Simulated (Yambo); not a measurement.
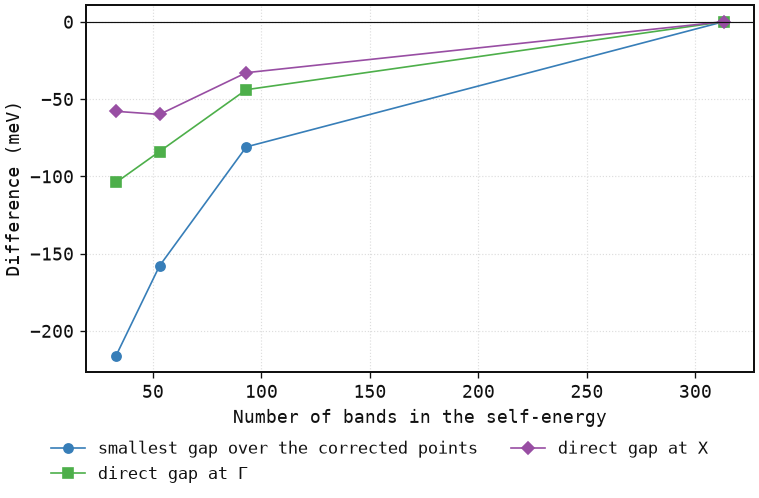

G0W0 gaps of rocksalt GaN, space group Fm-3m (No. 225), 2 atoms in the primitive cell (cubic a = 4.270 Å) as the number of bands in the self-energy is raised, all else fixed. The plot shows differences from the last run. Method: PBEsol, PseudoDojo 0.4 SR PBEsol stringent, no spin polarisation, no spin-orbit coupling, 6×6×6 k mesh, 1551 eV cutoff, fixed occupations (Yambo); in the last run, G0W0 with frequency dependence of W plasmon pole, bands in the response 313, bands in the self-energy 313, cutoff of the response matrix 15 Ry and cutoff of exchange and Vxc 114 Ry.

Which number of bands in the self-energy is enough for 10 meV?

Answer. The smallest gap over the corrected points starts −216 meV from the last run and still moves by 81 meV in the last step, from 93 to 313. The direct gap at Γ starts −104 meV from the last run and still moves by 44 meV in the last step, from 93 to 313. The direct gap at X starts −58 meV from the last run and still moves by 33 meV in the last step, from 93 to 313. This holds at the response cutoff of these runs; a larger one needs more bands.

```csv
number of bands in the self-energy,smallest gap over the corrected points (eV),direct gap at Γ (eV),direct gap at X (eV)
33,0.945,3.001,4.190
53,1.003,3.021,4.188
93,1.080,3.061,4.215
313,1.161,3.105,4.248
```

The k mesh is coarse (spacing up to 0.42 Å⁻¹), so the values aren't converged. The usual form of GaN is wurtzite. The settings that aren't varied aren't converged either.

Timing: 4 timed runs behind this (inputs of 2 atoms) took 89 s to 67 min of wall time each, on one thread of Intel Xeon Platinum 8488C (Sapphire Rapids). The hosts were shared with other jobs. The ground-state runs before Yambo's aren't counted.
